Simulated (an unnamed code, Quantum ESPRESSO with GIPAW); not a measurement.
# NH4I: from the crystal structure to its NMR spectrum

Aim: the magnetic shielding tensor of every site in NH4I and the field gradients at its nuclei.

Main program and level: Quantum ESPRESSO with GIPAW 8.0dev (patched build); DFT, PBEsol, plane-wave PAW (pslibrary 1.0.0 recipes), scalar-relativistic, GIPAW; a patched development version of the program.

**1. The structure**

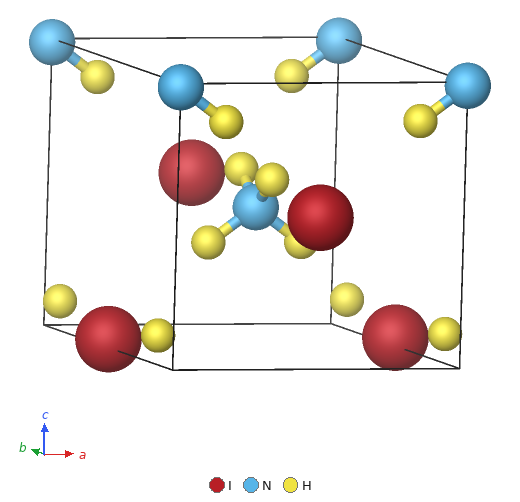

The starting structure, seen slightly off an axis (iodine red, nitrogen blue, hydrogen yellow). This picture shows the conventional cell, with its axes. Bonds to atoms that aren't drawn are left out. Some periodic images of atoms are drawn too.

Coordinates:

```cif
data_structure
_symmetry_space_group_name_H-M 'Imm2'
_symmetry_Int_Tables_number 44
_cell_length_a 5.2831
_cell_length_b 7.2476
_cell_length_c 5.0393
_cell_angle_alpha 90.000
_cell_angle_beta 90.000
_cell_angle_gamma 90.000
_cell_volume 192.95
loop_
_atom_site_label
_atom_site_type_symbol
_atom_site_symmetry_multiplicity
_atom_site_Wyckoff_symbol
_atom_site_fract_x
_atom_site_fract_y
_atom_site_fract_z
_atom_site_occupancy
I1 I 2 b 0.00000 0.50000 0.02933 1
N1 N 2 a 0.00000 0.00000 0.98750 1
H1 H 4 d 0.00000 0.88098 0.10192 1
H2 H 4 c 0.33834 0.50000 0.36516 1
```

The cell is a computed entry of the Materials Project; it need not be the form that is stable at ambient conditions.

This structure had its atoms relaxed beforehand (DFT, PBEsol, plane-wave PAW (pslibrary 1.0.0 recipes), Quantum ESPRESSO with GIPAW), starting from the database entry, since shieldings follow bond lengths closely.

**2. The SCF step**

First the ground state. The response equations take the occupied wavefunctions as exact, so conv_thr is set much tighter than for an energy. No empty states are asked for: the response is solved without them. The mesh has a spacing of 0.35 Å⁻¹ at most. The PAW files were made with ld1.x from the pslibrary 1.0.0 recipes, with GIPAW reconstruction switched on.

scf.in reads:

```
&control
  calculation = 'scf'
  prefix = 'x'
  outdir = './tmp/'
  pseudo_dir = './'
/
&system
  ibrav = 0
  nat = 6
  ntyp = 3
  ecutwfc = 55
  ecutrho = 340
  nbnd = 8
/
&electrons
  conv_thr = 1.0d-10
  mixing_beta = 0.7
  electron_maxstep = 100
/
ATOMIC_SPECIES
  I 126.904 I.pbesol-n-kjpaw_psl.1.0.0-gipaw.UPF
  N 14.007 N.pbesol-n-kjpaw_psl.1.0.0-gipaw.UPF
  H 1.008 H.pbesol-kjpaw_psl.1.0.0-gipaw.UPF
CELL_PARAMETERS angstrom
  -2.64153519 3.62379791 2.51964179
  2.64153519 -3.62379791 2.51964179
  2.64153519 3.62379791 -2.51964179
ATOMIC_POSITIONS crystal
  I 0.52933354 0.02933354 0.50000000
  N 0.98750273 0.98750273 -0.00000000
  H 0.98290572 0.10192341 0.88098231
  H 0.22094110 0.10192341 0.11901769
  H 0.86515897 0.70350042 0.83834145
  H 0.86515897 0.02681752 0.16165855
K_POINTS automatic
  5 5 5 0 0 0
```

Started as:

```sh
$ mpirun -np 4 pw.x -nk 4 -in scf.in > scf.out
```

The program printed:

```text
[...]
as large as its charge; the limit is 4.5
     Functions over the limit replaced by smooth ones with the moment of the charge, as mend_augmentation asks: 1
[...]
as large as its charge; the limit is 4.5
     Functions over the limit replaced by smooth ones with the moment of the charge, as mend_augmentation asks: 2
     This moves results (see INPUT_PW). Waves and levels in the save fit builds from 8.0dev_s219 on
     using ibrav=0 with symmetry is DISCOURAGED, use correct ibrav instead

     bravais-lattice index     =            0
     lattice parameter (alat)  =       9.7203  a.u.
     unit-cell volume          =     651.0521 (a.u.)^3
     number of atoms/cell      =            6
     number of atomic types    =            3
     number of electrons       =        16.00
     number of Kohn-Sham states=            8
     kinetic-energy cutoff     =      55.0000  Ry
     charge density cutoff     =     340.0000  Ry
     scf convergence threshold =      1.0E-10
     mixing beta               =       0.7000
     number of iterations used =            8  plain     mixing
     Exchange-correlation= SLA-PW-PSX-PSC
                           (   1   4  10   8   0   0   0)
[...]
I                 7.00   126.90400     I ( 1.00)
     N                 5.00    14.00700     N ( 1.00)
     H                 1.00     1.00800     H ( 1.00)

      4 Sym. Ops. (no inversion) found
[...]
number of k points=    27
[...]
Dense  grid:    68919 G-vectors     FFT dimensions: (  60,  60,  60)

     Smooth grid:    35905 G-vectors     FFT dimensions: (  45,  45,  45)

     Check: negative core charge=   -0.000002

     Initial potential from superposition of free atoms

     starting charge      15.9999, renormalised to      16.0000
     Starting wfcs are   12 randomized atomic wfcs

     Self-consistent Calculation

     iteration #  1     ecut=    55.00 Ry     beta= 0.70
     Davidson diagonalization with overlap
     ethr =  1.00E-02,  avg # of iterations =  2.0

     total energy              =    -405.37969372 Ry
     estimated scf accuracy    <       0.41541067 Ry

     iteration #  2     ecut=    55.00 Ry     beta= 0.70
     Davidson diagonalization with overlap
     ethr =  2.60E-03,  avg # of iterations =  2.0

     total energy              =    -405.49899839 Ry
     estimated scf accuracy    <       0.18969632 Ry

     iteration #  3     ecut=    55.00 Ry     beta= 0.70
     Davidson diagonalization with overlap
     ethr =  1.19E-03,  avg # of iterations =  2.0

     total energy              =    -405.53182002 Ry
     estimated scf accuracy    <       0.00480337 Ry

[...]
total energy              =    -405.53342362 Ry
[...]
iteration # 10     ecut=    55.00 Ry     beta= 0.70
     Davidson diagonalization with overlap
     ethr =  4.55E-11,  avg # of iterations =  2.1

     total energy              =    -405.53342362 Ry
     estimated scf accuracy    <          1.2E-09 Ry

     iteration # 11     ecut=    55.00 Ry     beta= 0.70
     Davidson diagonalization with overlap
     ethr =  7.32E-12,  avg # of iterations =  2.0

     End of self-consistent calculation
     [one-electron energies left out]

!    total energy              =    -405.53342362 Ry
     total all-electron energy =    -14340.907553 Ry
     estimated scf accuracy    <          1.5E-11 Ry

     The total energy is the sum of the following terms:
     one-electron contribution =     -21.72985282 Ry
     hartree contribution      =      15.99716392 Ry
     xc contribution           =     -24.12810392 Ry
     ewald contribution        =     -27.49735982 Ry
     one-center paw contrib.   =    -348.17527098 Ry

     convergence has been achieved in  11 iterations
[...]
JOB DONE.
```

It took 13 s on 4 MPI ranks of AMD EPYC 7B13 (Zen 3), shared host; peak memory 0.65 GiB.

It converged in 11 cycles to an estimated accuracy of 1e-11 Ry, on 27 irreducible k-points.

**3. Shieldings**

The job finds the current that a weak uniform field induces (applied as a long wave, q_gipaw) and the field that this current makes at each nucleus. On atoms with p or d valence electrons much of the paramagnetic part arises close to the nucleus, where the PAW partial waves rebuild the true states. pawproj makes the reconstruction use the PAW data sets' own projectors.

nmr.in reads:

```
&inputgipaw
  job = 'nmr'
  prefix = 'x'
  tmp_dir = './tmp/'
  restart_mode = 'from_scratch'
  verbosity = 'low'
  q_gipaw = 0.01
  spline_ps = .true.
  conv_threshold = 1.0d-11
  use_nmr_macroscopic_shape = .false.
  pawproj(1) = .true.
  pawproj(2) = .true.
  pawproj(3) = .true.
/
```

Started as:

```sh
$ mpirun -np 4 gipaw.x -in nmr.in > nmr.out
```

The program printed:

```text
[banner, memory and clock lines left out]
[a note of our patched build left out]

     Parallelizing q-star over 1 images

     IMPORTANT: XC functional enforced from input :
     Exchange-correlation= PBESOL
                           (   1   4  10   8   0   0   0)
     Any further DFT definition will be discarded
     Please, verify this is what you really want

     In I.pbesol-n-kjpaw_psl.1.0.0-gipaw.UPF the largest augmentation function (projectors 1 and 4, L = 1) is 6.5 times
     as large as its charge; the limit is 4.5
     Functions over the limit replaced by smooth ones with the moment of the charge, as in the saved run: 1

     In N.pbesol-n-kjpaw_psl.1.0.0-gipaw.UPF the largest augmentation function (projectors 1 and 4, L = 1) is 9.4 times
     as large as its charge; the limit is 4.5
     Functions over the limit replaced by smooth ones with the moment of the charge, as in the saved run: 2

     Check: negative core charge=   -0.000002
[...]
projs nearly linearly dependent: l=0  n1,n2= 1, 2  s=  0.99970544
[...]
alpha_pv=     36.2563 eV

     spline_ps is .false., expect some extrapolation errors

     q-space interpolation up to    66.00 Rydberg

     GIPAW job: nmr
     NMR macroscopic correction: no
[...]
Computing the magnetic susceptibility     isolve=0    ethr=  0.1000E-10
     Starting from scratch
     k-point #    1 of    27      pool #  1    cpu time:       1.5
[...]
End of magnetic susceptibility calculation

     f-sum rule (1st term):
           -16.3425         -0.0000          0.0000
            -0.0000        -16.3467          0.0000
             0.0000          0.0000        -16.3446

     f-sum rule (2nd term):
            -0.1052         -0.0000          0.0000
             0.0000         -0.1013          0.0000
             0.0000          0.0000         -0.1036

     f-sum rule (should be   -16.4464):
           -16.4477         -0.0000          0.0000
            -0.0000        -16.4480          0.0000
             0.0000          0.0000        -16.4481

[... susceptibilities left out ...]
     Contributions to the NMR chemical shifts: -------------------------------

     Macroscopic shape contribution in ppm:                    0.00
             0.0000          0.0000          0.0000
             0.0000          0.0000          0.0000
             0.0000          0.0000          0.0000

     Core contribution in ppm:

     Atom  1  I   pos: (  0.000000  0.704504  0.028738)  core sigma:        5695.55
     Atom  2  N   pos: (  0.000000  0.000000  0.967446)  core sigma:         235.22
     Atom  3  H   pos: (  0.000000  1.241312  0.099853)  core sigma:           0.00
     Atom  4  H   pos: (  0.000000  0.167697  0.099853)  core sigma:           0.00
     Atom  5  H   pos: (  0.347505  0.704504  0.357742)  core sigma:           0.00
     Atom  6  H   pos: ( -0.347505  0.704504  0.357742)  core sigma:           0.00

     Bare contribution in ppm:

     Atom  1  I   pos: (  0.000000  0.704504  0.028738)  bare sigma:          55.99
[...]
Atom  2  N   pos: (  0.000000  0.000000  0.967446)  bare sigma:          26.12
[...]
Atom  3  H   pos: (  0.000000  1.241312  0.099853)  bare sigma:          15.49
[...]
Atom  4  H   pos: (  0.000000  0.167697  0.099853)  bare sigma:          15.49
[...]
Atom  5  H   pos: (  0.347505  0.704504  0.357742)  bare sigma:          12.65
[...]
Atom  6  H   pos: ( -0.347505  0.704504  0.357742)  bare sigma:          12.65
[...]
Diamagnetic contribution in ppm:

     Atom  1  I   pos: (  0.000000  0.704504  0.028738)  dia sigma:          -2.00
[...]
Atom  2  N   pos: (  0.000000  0.000000  0.967446)  dia sigma:           7.37
[...]
Atom  3  H   pos: (  0.000000  1.241312  0.099853)  dia sigma:           1.00
[...]
Atom  4  H   pos: (  0.000000  0.167697  0.099853)  dia sigma:           1.00
[...]
Atom  5  H   pos: (  0.347505  0.704504  0.357742)  dia sigma:           0.97
[...]
Atom  6  H   pos: ( -0.347505  0.704504  0.357742)  dia sigma:           0.97
[...]
Paramagnetic contribution in ppm:

     Atom  1  I   pos: (  0.000000  0.704504  0.028738)  para sigma:       -1897.87
[...]
Atom  2  N   pos: (  0.000000  0.000000  0.967446)  para sigma:         -55.11
[...]
Atom  3  H   pos: (  0.000000  1.241312  0.099853)  para sigma:           0.00
[...]
Atom  4  H   pos: (  0.000000  0.167697  0.099853)  para sigma:           0.00
[...]
Atom  5  H   pos: (  0.347505  0.704504  0.357742)  para sigma:           0.00
[...]
Atom  6  H   pos: ( -0.347505  0.704504  0.357742)  para sigma:           0.00
[...]
Paramagnetic US occ-occ contribution in ppm:

     Atom  1  I   pos: (  0.000000  0.704504  0.028738)  para_oo sigma:          -1.54
[...]
Atom  2  N   pos: (  0.000000  0.000000  0.967446)  para_oo sigma:          -0.07
[...]
Atom  3  H   pos: (  0.000000  1.241312  0.099853)  para_oo sigma:           0.00
[...]
Atom  4  H   pos: (  0.000000  0.167697  0.099853)  para_oo sigma:           0.00
[...]
Atom  5  H   pos: (  0.347505  0.704504  0.357742)  para_oo sigma:           0.00
[...]
Atom  6  H   pos: ( -0.347505  0.704504  0.357742)  para_oo sigma:           0.00
[...]
Paramagnetic US L_R Q_R contribution in ppm:

     Atom  1  I   pos: (  0.000000  0.704504  0.028738)  para_lq sigma:         827.45
[...]
Atom  2  N   pos: (  0.000000  0.000000  0.967446)  para_lq sigma:         -46.07
[...]
Atom  3  H   pos: (  0.000000  1.241312  0.099853)  para_lq sigma:           0.00
[...]
Atom  4  H   pos: (  0.000000  0.167697  0.099853)  para_lq sigma:           0.00
[...]
Atom  5  H   pos: (  0.347505  0.704504  0.357742)  para_lq sigma:           0.00
[...]
Atom  6  H   pos: ( -0.347505  0.704504  0.357742)  para_lq sigma:           0.00
[...]
Total NMR chemical shifts in ppm: ---------------------------------------
     (adopting the Simpson convention for anisotropy and asymmetry)-----------

     Atom  1  I   pos: (  0.000000  0.704504  0.028738)  Total sigma:        4677.58
          4670.5726          0.0000         -0.0000
             0.0000       4688.9966          0.0000
            -0.0000          0.0000       4673.1749

     I       1    anisotropy:     17.12    eta:    0.2280
[...]
Atom  2  N   pos: (  0.000000  0.000000  0.967446)  Total sigma:         167.46
           167.3551         -0.0000          0.0000
            -0.0000        167.3931          0.0000
             0.0000          0.0000        167.6456

     N       2    anisotropy:      0.27    eta:    0.2102
[...]
Atom  3  H   pos: (  0.000000  1.241312  0.099853)  Total sigma:          16.49
            10.1171         -0.0000         -0.0000
             0.0000         25.5965         -4.9646
            -0.0000         -5.5853         13.7523

     H       3    anisotropy:     16.67    eta:    0.1463
[...]
Atom  4  H   pos: (  0.000000  0.167697  0.099853)  Total sigma:          16.49
[... its tensor is left out ...]
     Atom  5  H   pos: (  0.347505  0.704504  0.357742)  Total sigma:          13.62
            21.3139         -0.0000         14.0132
             0.0000          4.4366          0.0000
            13.6162          0.0000         15.1058

     H       5    anisotropy:     28.13    eta:    0.0206
[...]
Atom  6  H   pos: ( -0.347505  0.704504  0.357742)  Total sigma:          13.62
[... its tensor is left out ...]
```

Elapsed: 82 s, on 4 MPI ranks; peak memory 0.41 GiB.

The f-sum rule is met to 0.0017 of 16.4 (0.01 %). Converged shieldings require that this miss be small, but a small miss does not prove them. This build smooths some augmentation functions of the files as it reads them, which, it says, moves results; by how much was not measured here.

From the symmetric part of each tensor, with principal values σ11 ≤ σ22 ≤ σ33: σ_iso is their mean, the span is σ33 − σ11 and the skew 3(σ_iso − σ22)/span. (gipaw.x prints an anisotropy in another convention.)

| site | atom no. | atoms in cell | σ_iso (ppm) | span (ppm) | skew |
| --- | --- | --- | --- | --- | --- |
| I | 1 | 1 | 4678 | 18 | 0.72 |
| N | 2 | 1 | 167.5 | 0.3 | - |
| H(1) | 3 | 2 | 16.49 | 17.49 | 0.81 |
| H(2) | 5 | 2 | 13.62 | 28.32 | 0.97 |

The macroscopic shape term is switched off. For a spherical sample the valence susceptibility of this run would add about 7 ppm to every site, a rough estimate, since the susceptibility converges slowly and lacks part of the PAW terms. Differences within the crystal don't depend on it, but shieldings of different compounds can't be compared to better than a few ppm without it.

In this run the largest span is that of H(2) (site symmetry m), with principal values 4.05, 4.44 and 32.37 ppm. On H(2) the most shielded direction lies along its short bond to N.

(Part 1 of 2 ends here.)

[Banner, clock, file and message-heading lines were taken out of the pw.x and gipaw.x logs.]

[Logs are printed without paths, hosts, clocks, repeated set-up lines and the standing remarks that a program may print on its own settings, such as how far it seeks lower states.]

[Hosts, paths, dates, database ids (printed as entryN), source tags and the programs' standing remarks are cut or masked in the printed files.]

[Where no reference line passes its bar on scatter, no shift is given, so a measured shift of this compound may stand uncompared.]
